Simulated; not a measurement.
# C (Fd-3m): C_i (6-fold void), q = 0, part 2 of 2

One charge state (0) of a self-interstitial in C (Fd-3m), run in a cell of 54 host atoms with 1 C put in.

Plane-wave PAW DFT, PBEsol; relaxation and single points of a defect supercell.

So far. Step 2 (Relaxation, PBEsol): Among the bonds that opened: C43–C44 1.54 to 2.18 Å; C43–C38 1.54 to 2.18 Å.

**3. Single point**

Level of this step: plane-wave PAW DFT, PBEsol; single point of a neutral defect supercell on the structure relaxed with PBEsol; PAW set soft_1.

This run also reports how far each state near the gap is spread, and the spin density at the nuclei.

Contents of q0_M2.point/input.yaml:

```yaml
crystal:
  checkpoint: "../q0_M2.relax.run"
  host: checkpoint
basis:
  ecutwfc: 420
  xc_grid: 2
hamiltonian:
  xc: pbesol
  pseudopotentials: { kind: paw, paw: { folder: soft_1 }, xc_functional: pbe }
kpoints:
  mp_grid: { grid: [2, 2, 2], shift: [0.5, 0.5, 0.5] }
magnetization:
  spin_polarized: true
  initial_magnetization: 2
  spin_locking: { lock_magnetization: hard }
scf:
  occupations: { method: fixed }
  max_iter: 60
output:
  forces: true
  eigenvalues: true
  charged_corrections:
    epsilon: 5.87
    static_epsilon: 5.87
    defect_position: [0.708333, 0.208333, 0.208333]
  eigenstates: { localisation: true }
  populations: true
  efg: {}
  band_densities: [{ bands: [v1, v1] }, { bands: [c1, c1] }]
  write_density: true
  write_potential: true
  volumetric_format: npy
  elf: true
checkpoint:
  read: "../q0_M2.relax.run"
  write: "../q0_M2.point.run"
  compress: false
  write_wavefunctions: false
  write_every: 100000
```

The run is started by

```bash
$ dft run input.yaml --threads 4 --pin off --max-ram 15073MiB --backend cpu --events-out ev --progress --plain --runs-dir out
```

Numbers of over 12 decimals in the logs are rounded to 6 here.

The program printed:

```text
[...]
crystal.checkpoint: the structure is that of <dir>, a `relax` run, at its step 11: its result, under pbesol at a charge of 0 e; 55 atoms read, 0 with a starting moment; crystal.structure_sha256 for this input is
[...]
Crystal: 55 atoms, lattice volume = 302.948 Å³
Basis set: ecut = 420 eV, 5961 PW (Γ), exchange–correlation on 108×108×108 points (8 copies of the dense FFT grid, shifted against one another)
Bands: 166, of which v1, the nominal top of the filled ones, is band 110 counted from 1 (109 counted from 0)
Symmetry: 1 space group operations
[...]
k-points: 4 of 8 (time reversal used)
[...]
Starting moments: Σ|m| = 2 μB on 55 of 55 sites; this step starts from the density that it was given
[...]
SCF iter   1: F=—  HF=-13554.532882 eV  |F-HF|=—  |Δ(HF+E_count)|=         —  Δρ=6.27e-7 (↑4.91e-7 ↓6.27e-7)  dr2=1.58e-9  dr2_m=3.66e-10  M=2.000 μB ∫|m|=2.039 μB  β_m=0.30  ethr=2.26e-12  ⟨swp⟩=4.5  Hψ=3121  notcnv=0
[...]
SCF iter   2: F=-13554.532882 eV  HF=-13554.532882 eV  |F-HF|=1.98e-10  |Δ(HF+E_count)|=  2.02e-10  Δρ=4.71e-7 (↑3.70e-7 ↓4.71e-7)  dr2=8.51e-10  dr2_m=2.14e-10  M=2.000 μB ∫|m|=2.039 μB  ethr=1.00e-12  ⟨swp⟩=6.0  Hψ=4551  notcnv=0
SCF 1 converged in 2 iterations: F = -13554.532882 eV  dr2 = 8.51e-10
[...]
SCF converged after 2 iterations
Magnetization: 2.0000 μB (111.0000 up, 109.0000 down)
Absolute magnetization: 2.0398 μB (∫|ρ↑−ρ↓|, with the PAW one-centre terms)
[...]
Per-site moments (μB) at R_I (Å): [(0.019602, 0.609469), (0.00317098, 0.628748), (0.00138563, 0.632858), [... 52 left out ...]
Free energy (F): -13554.532882 eV
[...]
Internal energy: -13554.532882 eV  (E = F + TS)
E sigma→0 (E₀):  -13554.532882 eV
Fermi energy:    15.778784 (↑ 15.778784, ↓ 13.454690) eV
[...]
--- Forces (eV/Å), atoms counted from 1 ---
  atom   1  C      0.00099201     0.00006183     0.00091479
  atom   2  C      0.00227177    -0.00040615    -0.00064203
  [... 19 atoms left out ...]
  atom  22  C      0.00100958     0.00164862    -0.00050983
  [... 4 atoms left out ...]
  atom  27  C      0.00125479    -0.00020480     0.00035695
  atom  28  C     -0.00030140     0.00103743    -0.00029422
  [... 9 atoms left out ...]
  atom  38  C     -0.00728781    -0.00159953    -0.00403522
  atom  39  C      0.00336589     0.00062114    -0.00143739
  atom  40  C      0.00038744    -0.00064162     0.00241228
  [... 2 atoms left out ...]
  atom  43  C      0.01166464    -0.01269211     0.00524675
  atom  44  C      0.00310464     0.00105159     0.00277112
  atom  45  C      0.00219637     0.00052680    -0.00246378
  [... 9 atoms left out ...]
  atom  55  C     -0.00385573     0.00888075     0.00388860
  max |Σ_I F_I| component: 1.37e-5 eV/Å
--- PAW observables at the nuclei: V_zz in 10²¹ V/m², potentials from the cell's mean, atoms counted from 1 ---
  [... 42 lines on atoms farther from the defect left out ...]
  atom  22  C  V_zz =    +0.140827   η = 0.9618   by run symmetry: allowed
            electrostatic potential = -419.388110 V   contact ρ = 860.023205 e/Å³   contact ρ_s (e/Å³): all electrons +0.048868, valence +0.048252
  [... 8 lines on atoms farther from the defect left out ...]
  atom  27  C  V_zz =    +0.287739   η = 0.3359   by run symmetry: allowed
[...]
atom  28  C  V_zz =    -0.175488   η = 0.9275   by run symmetry: allowed
[...]
atom  38  C  V_zz =    -1.405414   η = 0.6882   by run symmetry: allowed
[...]
atom  39  C  V_zz =    -0.760464   η = 0.4402   by run symmetry: allowed
[...]
atom  40  C  V_zz =    -0.303034   η = 0.8864   by run symmetry: allowed
[...]
atom  43  C  V_zz =    -2.160930   η = 0.3208   by run symmetry: allowed
[...]
atom  44  C  V_zz =    -1.378937   η = 0.6613   by run symmetry: allowed
[...]
atom  45  C  V_zz =    -0.725425   η = 0.4227   by run symmetry: allowed
[...]
atom  55  C  V_zz =    -2.152923   η = 0.3451   by run symmetry: allowed
[...]
--- Band table (eV; the first three rows and the last of 8) ---
[...]
[... further k-points left out ...]
--- Löwdin populations: 55 sites ---
  site symbol       q [e]    m [muB]
     0      C      3.9703     0.0296
     1      C      3.9949     0.0068
  [... 19 atoms left out ...]
    21      C      3.9897     0.0027
  [... 4 atoms left out ...]
    26      C      3.9973     0.0036
    27      C      3.9897     0.0027
  [... 9 atoms left out ...]
    37      C      3.9742     0.0222
    38      C      3.9702     0.0295
    39      C      3.9949     0.0069
  [... 2 atoms left out ...]
    42      C      4.0074     0.7246
    43      C      3.9742     0.0231
    44      C      3.9700     0.0302
  [... 9 atoms left out ...]
    54      C      4.0078     0.7254
  spilling = 0.003558 (of n_electrons = 220.000000)
--- Band densities, each state counted as filled ---
  window                                       electrons  max residual (eV)  cut levels
  bands: [v1, v1]                    1.000000 + 1.000000             8.1e-6           0
  bands: [c1, c1]                    1.000000 + 1.000000             8.7e-6           0
```

Elapsed: 16 s, on 4 threads of Intel Xeon Platinum 8375C at 2.90GHz (Ice Lake), shared host; peak memory 1.3 GiB; 60 s of CPU time.

From eigenstates.tsv, first k-point; energies on the run's zero. The participation number counts the atoms that a state is spread over, of 55; bands count from 0.

```csv
spin,band,energy (eV),occupation,participation,largest share on,share
down,103,11.816,1.00,51.6,C15,0.03
down,104,11.979,1.00,49.1,C38,0.04
down,105,12.167,1.00,35.6,C43,0.08
down,106,12.494,1.00,48.8,C43,0.04
down,107,13.222,1.00,52.8,C4,0.02
down,108,13.455,1.00,54.2,C25,0.02
down,109,16.487,0.00,4.5,C55,0.46
down,110,16.496,0.00,4.6,C43,0.45
down,111,18.040,0.00,53.6,C30,0.02
down,112,18.215,0.00,53.3,C10,0.03
down,113,18.438,0.00,49.8,C8,0.03
up,105,12.049,1.00,43.4,C43,0.05
up,106,12.405,1.00,53.3,C43,0.03
up,107,13.169,1.00,52.5,C18,0.02
up,108,13.405,1.00,54.3,C25,0.02
up,109,15.169,1.00,4.0,C55,0.48
up,110,15.188,1.00,4.1,C43,0.48
up,111,17.978,0.00,53.3,C30,0.03
up,112,18.166,0.00,52.9,C26,0.03
up,113,18.413,0.00,50.0,C11,0.03
up,114,18.501,0.00,49.4,C4,0.04
up,115,18.750,0.00,43.2,C24,0.04
```

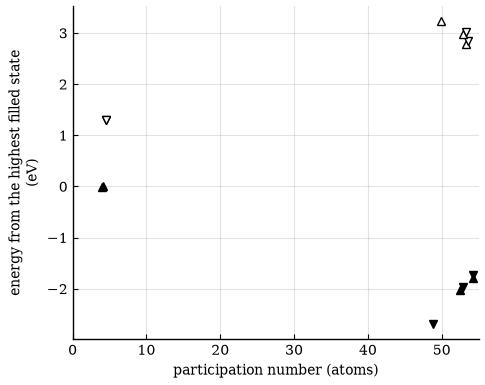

States next to the filling edge at the first k-point: energy against spread. Filled marks are occupied, open marks empty; triangles up and down are the spins.

Under PBEsol at the first k-point of a 2×2×2 shifted mesh, the highest filled state is spin up, spread over 4 of 55 atoms, and the lowest empty one, 1.30 eV above it, is spin down, spread over 4 of 55 atoms.

Löwdin populations of the atoms near the centre, and their excess over far atoms of the same element, which can also hold differences between inequivalent host sites (the log counts sites from 0):

```csv
atom,distance from the centre (Å),electrons,excess
C55,0.91,4.008,0.023
C44,1.47,3.974,-0.011
C38,1.48,3.974,-0.011
C45,1.53,3.970,-0.015
C39,1.54,3.970,-0.015
C40,1.55,3.995,0.010
C43,2.05,4.007,0.022
C27,2.28,3.997,0.012
```

The largest moments in the atoms' spheres: C55 0.24, C43 0.24, C44 0.02, C26 0.02, C48 0.02, C38 0.02 μB.

Isotropic hyperfine couplings from the contact spin densities (Fermi contact term with core polarisation, no dipolar part), the largest:

```csv
atom,isotope,distance from the centre (Å),contact spin density (e/Å³),A (MHz)
C26,13C,2.50,0.257,21.4
C48,13C,3.09,0.257,21.4
C38,13C,1.48,0.255,21.3
C44,13C,1.47,0.254,21.2
C25,13C,3.47,0.207,17.2
C47,13C,3.79,0.207,17.2
C45,13C,1.53,0.203,16.9
C7,13C,2.35,0.203,16.9
C39,13C,1.54,0.202,16.8
C1,13C,2.36,0.202,16.8
```

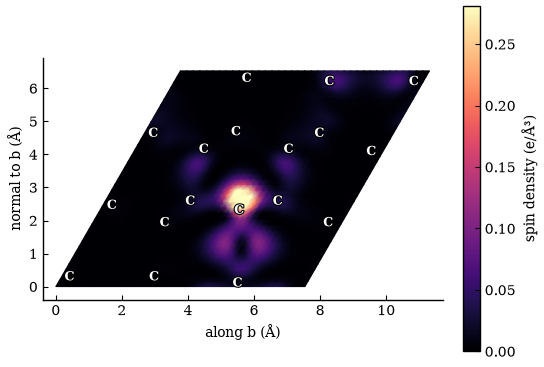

Spin density in the bc plane at fractional x = 0.708, through the centre, with atoms of C within 0.45 Å of it.

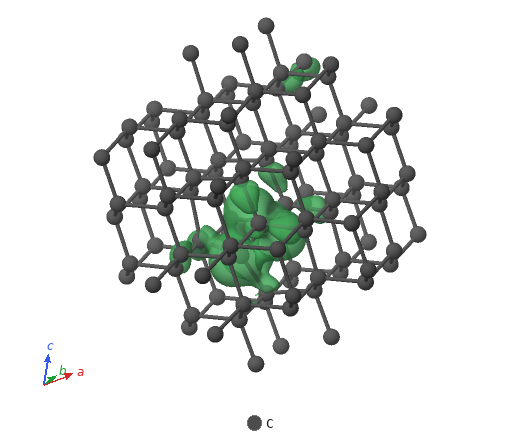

Surface of spin density = 0.028 e/Å³, which holds about 70 % of the integral of its size. Atoms within 5.5 Å of the centre are drawn.

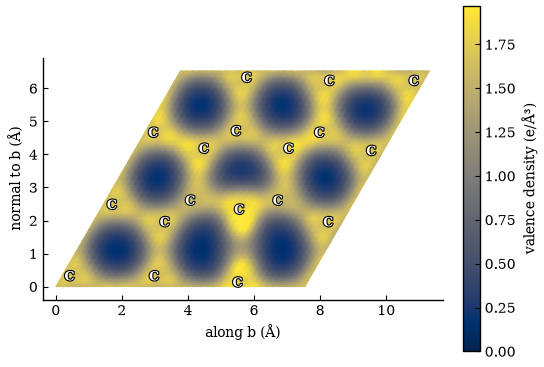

Valence density in the bc plane at fractional x = 0.708, through the centre, with atoms of C within 0.45 Å of it. It is the smooth field of the valence electrons, not physical close to the nuclei.

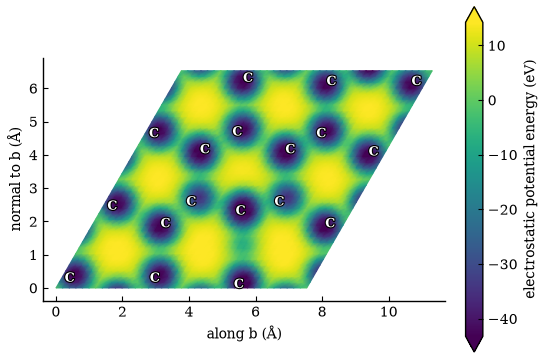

Electrostatic potential energy in the bc plane at fractional x = 0.708, through the centre, with atoms of C within 0.45 Å of it. With pseudopotentials it is smooth inside the atoms' cores, unlike the true potential.

**4. A series in cutoff**

Contents of q0_M2.s0/input.yaml:

```yaml
crystal:
  checkpoint: "../q0_M2.relax.run"
  host: checkpoint
basis:
  ecutwfc: 250
  xc_grid: 2
hamiltonian:
  xc: pbesol
  pseudopotentials: { kind: paw, paw: { folder: soft_1 }, xc_functional: pbe }
kpoints:
  mp_grid: { grid: [2, 2, 2], shift: [0.5, 0.5, 0.5] }
magnetization:
  spin_polarized: true
  initial_magnetization: 2
  spin_locking: { lock_magnetization: hard }
scf:
  occupations: { method: fixed }
  max_iter: 60
output:
  forces: true
  eigenvalues: true
  charged_corrections:
    epsilon: 5.87
    static_epsilon: 5.87
    defect_position: [0.708333, 0.208333, 0.208333]
checkpoint:
  write: "../q0_M2.s0.run"
  compress: false
  write_wavefunctions: false
  write_every: 100000
```

Single points on the same structure, on Intel Xeon Platinum 8375C at 2.90GHz (Ice Lake), shared host:

```csv
setting,threads,energy less the last (eV),largest force (eV/Å),SCF cycles,time,peak memory (GiB)
250,4,21.5258,0.241,8,6.8 s,0.82
300,4,4.8775,0.119,8,9 s,0.97
460,4,0.0445,0.012,8,23 s,1.5
600,4,0.0163,0.012,8,28 s,2.0
700,4,0.0029,0.012,8,26 s,2.5
800,4,0.0000,0.012,8,34 s,2.9
```

From the caveats of place-levels on the PBEsol run of this state at a 2×2×2 shifted mesh, each cut to its opening words:

- charge 0 (2 μB): flagged: stability check not made

**5. Results**

| Item | Value |
| --- | --- |
| charge | 0 |
| total moment | 2.00 μB, locked in the input |
| energy gained in the first finished relaxation of this state as set up | 11.74 eV, from the start as set up |
| largest displacement from the places given at the start | 0.91 Å |
| neighbours of C55 | C 1.29, C 1.40, C 1.40, C 2.17, C 2.17, C 2.17, C 2.18, C 2.18, C 2.18 Å |
| highest filled state at the first k-point | spin up, spread over 4 of 55 atoms |
| lowest empty state at the first k-point | 1.30 eV above it, spin down, spread over 4 of 55 atoms |
| largest contact hyperfine coupling | 21 MHz (13C, C26) |

**Reading.** At charge 0 the cell relaxes by 11.74 eV from its start (a figure that depends in part on that start) in its first finished relaxation; after the last one (PBEsol) atoms stand up to 0.91 Å from the places given at the start; at the first k-point the highest filled state is spread over 4 of 55 atoms and the lowest empty one lies 1.30 eV above it. place-levels (PBEsol) holds charge 0 at 2 μB (lowest) and 0 μB (0.19 eV over the lowest), and puts (+1/0) at 1.16 eV and (0/−1) at 3.40 eV above the valence top, with a gap of 4.03 eV. The energy fell by 11.742 eV from the randomly displaced start; against the sites as typed, C55 ends farthest off, by 0.91 Å, once the mean shift is taken out. C55 ends 0.91 Å from where it was put, so the defect's name tells the start alone. Limits: the images are only 7.5 Å apart; PBEsol makes the gap too small and tends to spread out bound carriers.

[Logs are printed without paths, hosts, clocks, repeated set-up lines and the standing remarks that a program may print on its own settings, such as how far it seeks lower states.]

[Hosts, paths, dates, database ids (printed as entryN), source tags and the programs' standing remarks are cut or masked in the printed files.]

[A defect's name tells the site on which it was built; relaxed atoms can leave that site.]

[For some hosts the program warned that the k-mesh of the response run may be too coarse for force constants and the static dielectric constant; such warnings are not shown here.]
